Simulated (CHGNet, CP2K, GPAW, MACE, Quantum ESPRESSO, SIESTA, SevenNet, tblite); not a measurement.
# Amorphous carbon (111 atoms) in SIESTA

Aim: run amorphous carbon (111 atoms) in SIESTA and see how near its forces come to a plane-wave reference.

Main program and level: SIESTA 5.4.2; the method is named at each step.

### 1. Starting point

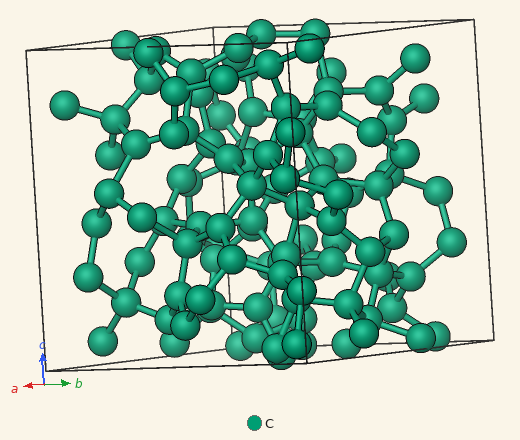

Start, viewed slightly off an axis; carbon teal. Some periodic images of atoms are drawn too.

The cell holds 111 atoms: 111 C. Its edges and angles: a = 8.867 Å, b = 8.867 Å, c = 8.867 Å, α = 90.0°, β = 90.0°, γ = 90.0°. 111 atoms (111 C) placed at random at 3.18 g/cm³, melted at 6000 K for 10 ps at fixed volume with the Tersoff potential (Tersoff, Phys. Rev. B 39, 5566 (1989)). Quenched from 6000 K to 300 K at 100 K/ps and fixed volume, annealed at 1500 K for 20 ps, held 5 ps. Then every atom was moved at random, 0.02 Å r.m.s. a Cartesian component.

The yardstick, on the same geometry:

| Quantity | Value |
| --- | --- |
| method | Kohn-Sham DFT, PBE, SSSP efficiency 1.3.0 pseudopotentials, plane waves (Quantum ESPRESSO 7.5); sssp-pbe-1.3.0-efficiency, cutoffs 45/360 Ry, Γ point |
| r.m.s. force component | 1.672 eV/Å |
| longest force | 8.692 eV/Å |
| pressure | 19.11 GPa |
| time | 68 s on 4 MPI ranks of Arm Neoverse V1, shared host |
| CPU time | 4.6 min |

### 2. PBE, DZP, shift 0.01 Ry, mesh 300 Ry

Method: Kohn-Sham DFT, PBE, PseudoDojo 0.4.1 norm-conserving pseudopotentials (converted to PSML), numerical atomic orbitals (DZP), diagonalisation.

The .psml files are PseudoDojo norm-conserving potentials that we converted to this format, checked against plane waves on the same files for H, C, O, Si, Ge and Ca alone.

Contents of input.fdf:

```
SystemLabel cell
NumberOfAtoms 111
NumberOfSpecies 1
%block ChemicalSpeciesLabel
  1 6 C
%endblock ChemicalSpeciesLabel
LatticeConstant 1.0 Ang
%block LatticeVectors
  8.86660 0.00000 0.00000
  0.00000 8.86660 0.00000
  0.00000 0.00000 8.86660
%endblock LatticeVectors
PAO.BasisSize DZP
PAO.EnergyShift 0.01 Ry
XC.Functional GGA
XC.Authors PBE
MeshCutoff 300 Ry
%block kgrid_Monkhorst_Pack
  1 0 0 0.0
  0 1 0 0.0
  0 0 1 0.0
%endblock kgrid_Monkhorst_Pack
SolutionMethod diagon
OccupationFunction FD
ElectronicTemperature 580 K
SCF.Mixer.Method Pulay
SCF.Mixer.Weight 0.05
SCF.Mixer.History 8
SCF.Mix Hamiltonian
MaxSCFIterations 300
SCF.DM.Tolerance 1e-04
SCF.H.Tolerance 1.0e-3 eV
WriteForces T
Write.HirshfeldPop T
Write.VoronoiPop T
Write.DM F
Write.H F
XML.Write F
AtomicCoordinatesFormat Fractional
%block AtomicCoordinatesAndAtomicSpecies
  0.79519 0.42442 0.37286 1
  0.91154 0.67456 0.32553 1
  0.55332 0.94639 0.31716 1
  0.73293 0.13061 0.19204 1
  0.15947 0.44568 0.25878 1
  0.06569 0.15367 0.61431 1
  0.93737 0.94606 0.71748 1
  0.23649 0.60628 0.01602 1
  0.14639 0.06875 0.86577 1
  0.74492 0.44251 0.89946 1
  0.60921 0.10333 0.31034 1
  0.48252 0.45476 0.42170 1
  0.63669 0.36339 0.41817 1
  0.81254 0.94990 0.96967 1
  0.43720 0.39457 0.93245 1
  0.04966 0.06491 0.00982 1
  0.94595 0.36509 0.46653 1
  0.91656 0.22369 0.54259 1
  0.50756 0.29600 0.82496 1
  0.51900 0.47945 0.15214 1
  0.18043 0.76939 0.53621 1
  0.75520 0.98325 0.50904 1
  0.44337 0.09814 0.04731 1
  0.16365 0.56021 0.85738 1
  0.77196 0.42299 0.72330 1
  0.80126 0.78201 0.92250 1
  0.13417 0.06066 0.31853 1
  0.65078 0.04587 0.64704 1
  0.83942 0.11363 0.44675 1
  0.33587 0.83742 0.51079 1
  0.59281 0.87851 0.15817 1
  0.00999 0.79785 0.75960 1
  0.95413 0.71649 0.88772 1
  0.48810 0.31592 0.66576 1
  0.34790 0.65064 0.27871 1
  0.22159 0.22125 0.59594 1
  0.69034 0.75216 0.18498 1
  0.92457 0.94252 0.22214 1
  0.71544 0.77506 0.78266 1
  0.79315 0.75111 0.64111 1
  0.41587 0.72647 0.81207 1
  0.49216 0.56424 0.28890 1
  0.65891 0.88177 0.42256 1
  0.58014 0.08106 0.98434 1
  0.23118 0.36119 0.50488 1
  0.37358 0.97187 0.60855 1
  0.03866 0.84932 0.47144 1
  0.51685 0.47638 0.60182 1
  0.72614 0.29928 0.97136 1
  0.92356 0.49078 0.72159 1
  0.59971 0.19761 0.43504 1
  0.50221 0.54485 0.00173 1
  0.38385 0.91908 0.35900 1
  0.16076 0.77799 0.70289 1
  0.98643 0.55072 0.85870 1
  0.33327 0.10806 0.54009 1
[... 51 atom lines left out ...]
  0.65819 0.56671 0.96926 1
  0.55547 0.32810 0.16608 1
  0.55532 0.81961 0.77613 1
  0.81551 0.39480 0.21197 1
%endblock AtomicCoordinatesAndAtomicSpecies
```

Started as:

```
> OMP_NUM_THREADS=1 mpirun -np 2 siesta < input.fdf > output.txt
```

Log:

```text
Version         : 5.4.2
reinit: System Name:
reinit: System Label: cell
initatom: Reading input for the pseudopotentials and atomic orbitals ----------
Species number:   1 Atomic number:    6 Label: C
Ground state valence configuration (from tables):   2s02  2p02  3d00  4f00
---- Processing specs for species: C
GGA--PBE XC_GGA_X_PBE--XC_GGA_C_PBE pb
C pseudopotential only contains V_ls up to l=1 -- lmxkb reset.
Using PAO.SplitTailNorm
%block ChemicalSpeciesLabel
    1    6 C                       # Species index, atomic number, species label
%endblock ChemicalSpeciesLabel
%block PAO.Basis                 # Define Basis set
C                     2                    # Species label, number of l-shells
 n=2   0   2                         # n, l, Nzeta
   4.484      3.048
   1.000      1.000
 n=2   1   2 P   1                   # n, l, Nzeta, Polarization, NzetaPol
   5.436      3.692
   1.000      1.000
%endblock PAO.Basis
coor:   Atomic-coordinates input format  =     Fractional
siesta: System type = bulk
initatomlists: Number of atoms, orbitals, and projectors:    111  1443   888
siesta: ******************** Simulation parameters ****************************
Total number of electrons:   444.000000
Total ionic charge:   444.000000
 Kpoints in:            1 . Kpoints trimmed:            1
siesta: k-grid: Number of k-points = 1
siesta: k-points from Monkhorst-Pack grid
siesta: k-cutoff (effective) =     4.433 Ang
siesta: k-point supercell and displacements
siesta: k-grid:     1     0     0      0.000
siesta: k-grid:     0     1     0      0.000
siesta: k-grid:     0     0     1      0.000
                     ====================================
                        Single-point calculation
                     ====================================
outcell: Unit cell vectors (Ang):
        8.866600    0.000000    0.000000
        0.000000    8.866600    0.000000
        0.000000    0.000000    8.866600
outcell: Cell vector modules (Ang)   :    8.866600    8.866600    8.866600
outcell: Cell angles (23,13,12) (deg):     90.0000     90.0000     90.0000
outcell: Cell volume (Ang**3)        :    697.0619
Gamma-point calculation with multiply-connected orbital pairs
Gamma-point calculation with multiply-connected orbital pairs
Folding of H and S implicitly performed
Folding of H and S implicitly performed
new_DM -- step:     1
Initializing Density Matrix...
Attempting to read DM from file... Failed...
DM filled with atomic data:
InitMesh: MESH = 96 x 96 x 96 = 884736
InitMesh: Mesh cutoff (required, used) =   300.000   323.989 Ry
stepf: Fermi-Dirac step function
        iscf     Eharris(eV)        E_KS(eV)     FreeEng(eV)     dDmax    Ef(eV) dHmax(eV)
   scf:    1   -17736.673984   -18050.691850   -18050.830924  1.840444 -4.941208  7.379709
   scf:    2   -18058.059698   -18054.958490   -18055.080461  0.071319 -4.866022  3.749164
   scf:    3   -18059.760084   -18057.644857   -18057.762918  0.052273 -4.784493  2.966219
   scf:    4   -18061.516739   -18060.009022   -18060.135875  0.069375 -4.644681  1.543656
   scf:    5   -18061.779448   -18061.062446   -18061.189409  0.026353 -4.521583  1.606999
   scf:    6   -18061.722002   -18061.488439   -18061.615113  0.022461 -4.422608  0.834114
   scf:    7   -18061.848979   -18061.689435   -18061.815070  0.012270 -4.360656  0.529870
   scf:    8   -18061.864447   -18061.791687   -18061.918105  0.008080 -4.322131  0.247424
   scf:    9   -18061.832035   -18061.814431   -18061.941541  0.004721 -4.305946  0.149363
   scf:   10   -18061.830885   -18061.824285   -18061.951994  0.003852 -4.298823  0.056279
   scf:   11   -18061.827740   -18061.826168   -18061.953938  0.000957 -4.296964  0.033816
   scf:   12   -18061.828511   -18061.827447   -18061.955099  0.000968 -4.296100  0.020974
[...]
scf:   16   -18061.828605   -18061.828582   -18061.955991  0.000132 -4.294592  0.006309
   scf:   17   -18061.828606   -18061.828596   -18061.956021  0.000194 -4.294956  0.003445
   scf:   18   -18061.828564   -18061.828581   -18061.956034  0.000156 -4.295468  0.001619
   scf:   19   -18061.828581   -18061.828581   -18061.956036  0.000027 -4.295549  0.001318
   scf:   20   -18061.828587   -18061.828584   -18061.956038  0.000081 -4.295744  0.000620
SCF Convergence by DM+H criterion
max |DM_out - DM_in|         :     0.0000812798
max |H_out - H_in|      (eV) :     0.0006201130
SCF cycle converged after 20 iterations
Using DM_out to compute the final energy and forces
siesta: E_KS(eV) =           -18061.8286
siesta: E_KS - E_eggbox =    -18061.8286
siesta: Atomic forces (eV/Ang):
     1   -0.676688   -1.913976    1.548684
     2    0.442106    0.313733    1.511067
     3   -0.300210    1.367285   -1.087993
     4   -0.495582   -2.867611    1.818507
     5   -0.337368    1.720639   -0.322604
     6    0.335104    1.092703   -0.266111
     7    1.257541   -1.528638    1.538284
     8   -2.295564   -1.423035   -0.170088
     9   -0.485690    2.826971    2.003674
    10    0.519047   -1.405847   -1.027638
    11   -0.711576    0.180067   -0.436736
    12    1.943402   -1.158806    0.344016
[...]
107    0.971575   -1.073249   -0.739161
   108    1.448810   -0.074411   -0.695538
   109    1.956571   -0.920428    0.013504
   110   -0.696938    1.350358   -1.305575
   111    1.113545    0.757732   -1.845734
----------------------------------------
   Tot   -0.003480   -0.003571   -0.000656
----------------------------------------
   Max    8.097642
   Res    1.759373    sqrt( Sum f_i^2 / 3N )
----------------------------------------
   Max    8.097642    constrained
Stress tensor Voigt[x,y,z,yz,xz,xy] (kbar):     -266.77     -309.63     -238.19       93.70      -67.35       -3.21
(Free)E + p*V (eV/cell)   -17943.8200
Target enthalpy (eV/cell)   -18061.9560
siesta: Program's energy decomposition (eV):
siesta: Ebs     =     -6197.792583
siesta: Eions   =     31319.950705
siesta: Ena     =      8199.800998
siesta: Ekin    =     12572.097921
siesta: Enl     =      -641.241855
siesta: DEna    =      -394.013427
siesta: DUscf   =        29.333216
siesta: Ex      =     -5914.502058
siesta: Ec      =      -593.352674
siesta: Exc     =     -6507.854732
siesta: Eharris =    -18061.828587
siesta: Etot    =    -18061.828584
siesta: FreeEng =    -18061.956038
siesta: Final energy (eV):
siesta:  Band Struct. =   -6197.792583
siesta:       Kinetic =   12572.097921
siesta:       Hartree =    2417.565532
siesta:         Exch. =   -5914.502058
siesta:         Corr. =    -593.352674
siesta:   Exch.-corr. =   -6507.854732
siesta:  Ion-electron =  -16464.802096
siesta:       Ion-ion =  -10078.835209
siesta:         Total =  -18061.828584
siesta:         Fermi =      -4.295744
siesta: Stress tensor (static) (eV/Ang**3):
siesta:    -0.166507   -0.002002   -0.042038
siesta:    -0.002002   -0.193255    0.058483
siesta:    -0.042038    0.058483   -0.148669
siesta: Cell volume =        697.061906 Ang**3
siesta: Pressure (static):
siesta:                Solid            Molecule  Units
siesta:           0.00184584          0.00222314  Ry/Bohr**3
siesta:           0.16947707          0.20411950  eV/Ang**3
siesta:         271.53220811        327.03550011  kBar
    Orbital volume contribution        =          42.146953 eV
    (Free)E + p_basis*V_orbitals       =      -18019.809086 eV
    (Free)Eharris+ p_basis*V_orbitals  =      -18019.809088 eV
Hirshfeld Atomic Populations:
Atom #   charge [q] valence [e]  Species
     1    -0.000740    4.000740  C
     2    -0.037638    4.037638  C
     3    -0.003888    4.003888  C
     4     0.018754    3.981246  C
     5     0.023824    3.976176  C
     6    -0.014109    4.014109  C
     7    -0.018202    4.018202  C
     8     0.028584    3.971416  C
     9     0.013770    3.986230  C
    10     0.029927    3.970073  C
    11     0.002906    3.997094  C
    12     0.012240    3.987760  C
[...]
--------------------
 Total    -0.000024
Voronoi Atomic Populations:
Atom #   charge [q] valence [e]  Species
[...]
107     0.011041    3.988959  C
   108    -0.011218    4.011218  C
   109     0.003232    3.996768  C
   110    -0.032342    4.032342  C
   111    -0.030033    4.030033  C
--------------------
 Total    -0.000024
```

Hardware: 2 MPI ranks of Arm Neoverse V1, shared host.

Banners, paths, timers and routine set-up lines are dropped from the logs unmarked, and long logs keep their key lines alone; longer cuts are marked.

Compared with the plane-wave run:

| Property | Result |
| --- | --- |
| r.m.s. force component | 1.759 eV/Å |
| r.m.s. difference of force components | 198.2 meV/Å |
| longest difference of force vectors | 761.7 meV/Å |
| force difference over r.m.s. force | 11.86 % |
| slope of forces against the reference's | 1.047 |
| correlation of force components | 0.9946 |
| pressure | 27.15 GPa |
| pressure difference | 8.045 GPa |

This run lies far from the reference in forces at the same functional.

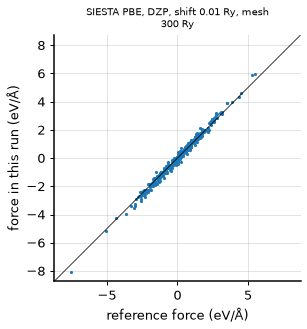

Force components against those of the reference; the line marks equality.

Local excerpt of 14 atoms (numbers count through the whole input) about C62, picked at random; x, y, z are measured from there.

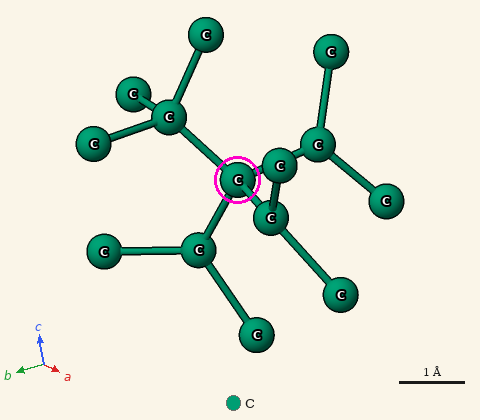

The atoms of the table, within 2.7 Å (arrows a, b, c point along x, y, z); some may hide others; the central atom is ringed.

| atom | x | y | z | distance (Å) | Hirshfeld charge (e) | Fx | Fy | Fz (eV/Å) |
| --- | --- | --- | --- | --- | --- | --- | --- | --- |
| C62 | 0.00 | 0.00 | 0.00 | 0.00 | -0.01 | 1.61 | 1.72 | -1.84 |
| C95 | 0.85 | -1.08 | 0.48 | 1.45 | 0.00 | -1.09 | -0.16 | 0.75 |
| C28 | -0.71 | -0.76 | -1.02 | 1.46 | 0.03 | -1.55 | -0.48 | -2.27 |
| C77 | -0.85 | 0.61 | 1.02 | 1.46 | 0.00 | -1.51 | -1.72 | 2.35 |
| C82 | 0.69 | 1.15 | -0.67 | 1.50 | -0.02 | 1.29 | 0.59 | -1.40 |
| C49 | -0.04 | 1.49 | 1.85 | 2.38 | 0.01 | -0.05 | 1.16 | -0.90 |
| C44 | -1.33 | -0.44 | 1.97 | 2.42 | -0.02 | 1.81 | -0.25 | -2.79 |
| C7 | 1.83 | -1.64 | -0.40 | 2.49 | -0.02 | 1.26 | -1.53 | 1.54 |
| C90 | -1.87 | -1.55 | -0.66 | 2.52 | -0.03 | -0.05 | -2.77 | 0.45 |
| C19 | -1.98 | 1.46 | 0.55 | 2.52 | 0.00 | 0.90 | -0.01 | -1.08 |
| C14 | 0.73 | -1.61 | 1.84 | 2.55 | 0.01 | 1.39 | -2.69 | 0.22 |
| C22 | 0.22 | -1.31 | -2.25 | 2.61 | 0.00 | 1.11 | 0.60 | 3.07 |
| C25 | 0.37 | 2.59 | -0.35 | 2.64 | -0.01 | 0.68 | -0.10 | 2.58 |
| C18 | 1.65 | 0.82 | -1.95 | 2.68 | 0.01 | -0.70 | -2.06 | 3.87 |

Forces lie 12 % from the reference's.

### 3. PBE, SZP, shift 0.01 Ry, mesh 300 Ry

Method: Kohn-Sham DFT, PBE, PseudoDojo 0.4.1 norm-conserving pseudopotentials (converted to PSML), numerical atomic orbitals (SZP), diagonalisation.

Edit input.fdf of step 2 so:

```diff
@@ -12,3 +12,3 @@
 %endblock LatticeVectors
-PAO.BasisSize DZP
+PAO.BasisSize SZP
 PAO.EnergyShift 0.01 Ry
```

Log:

```text
Version         : 5.4.2
reinit: System Name:
reinit: System Label: cell
initatom: Reading input for the pseudopotentials and atomic orbitals ----------
Species number:   1 Atomic number:    6 Label: C
Ground state valence configuration (from tables):   2s02  2p02  3d00  4f00
---- Processing specs for species: C
GGA--PBE XC_GGA_X_PBE--XC_GGA_C_PBE pb
[... lines left out ...]
        iscf     Eharris(eV)        E_KS(eV)     FreeEng(eV)     dDmax    Ef(eV) dHmax(eV)
[... lines left out ...]
SCF Convergence by DM+H criterion
[... lines left out ...]
SCF cycle converged after 20 iterations
[... lines left out ...]
   Max    9.074206
[... lines left out ...]
   Max    9.074206    constrained
Stress tensor Voigt[x,y,z,yz,xz,xy] (kbar):     -357.21     -419.38     -340.67       85.41      -43.27      -21.19
[... lines left out ...]
siesta: FreeEng =    -17985.483854
[... lines left out ...]
siesta:         Fermi =      -4.676713
[... lines left out ...]
siesta:    -0.013223   -0.261759    0.053312
siesta:    -0.027005    0.053312   -0.212632
siesta: Cell volume =        697.061906 Ang**3
siesta: Pressure (static):
siesta:                Solid            Molecule  Units
siesta:           0.00253168          0.00302550  Ry/Bohr**3
siesta:           0.23244816          0.27778872  eV/Ang**3
siesta:         372.42300417        445.06659605  kBar
    Orbital volume contribution        =          35.383240 eV
    (Free)E + p_basis*V_orbitals       =      -17950.100615 eV
    (Free)Eharris+ p_basis*V_orbitals  =      -17950.100615 eV
Hirshfeld Atomic Populations:
Atom #   charge [q] valence [e]  Species
     1     0.002810    3.997190  C
     2    -0.037202    4.037202  C
     3    -0.003019    4.003019  C
[...]
--------------------
 Total     0.000003
Voronoi Atomic Populations:
Atom #   charge [q] valence [e]  Species
[...]
110    -0.036897    4.036897  C
   111    -0.038483    4.038483  C
--------------------
 Total     0.000003
```

Numbers from this run, and their distance from the reference:

- r.m.s. force component: 1.932 eV/Å
- r.m.s. difference of force components: 535.3 meV/Å
- longest difference of force vectors: 1758 meV/Å
- force difference over r.m.s. force: 32.02 %
- slope of forces against the reference's: 1.117
- correlation of force components: 0.9661
- pressure: 37.24 GPa
- pressure difference: 18.13 GPa

This is a coarse setting, run to see what it loses.

Against the first run (12 %), the force difference from the reference is 32 %, with 999 basis functions against 1443: the smaller basis costs accuracy.

(Part 1 of 2 ends here.)

[Also dropped from logs without a mark: logging warnings of Python, and SIESTA's first energy breakdown and zero terms.]

[Logs are printed without paths, hosts, clocks, repeated set-up lines and the standing remarks that a program may print on its own settings, such as how far it seeks lower states.]

[Hosts, paths, dates, database ids (printed as entryN), source tags and the programs' standing remarks are cut or masked in the printed files.]
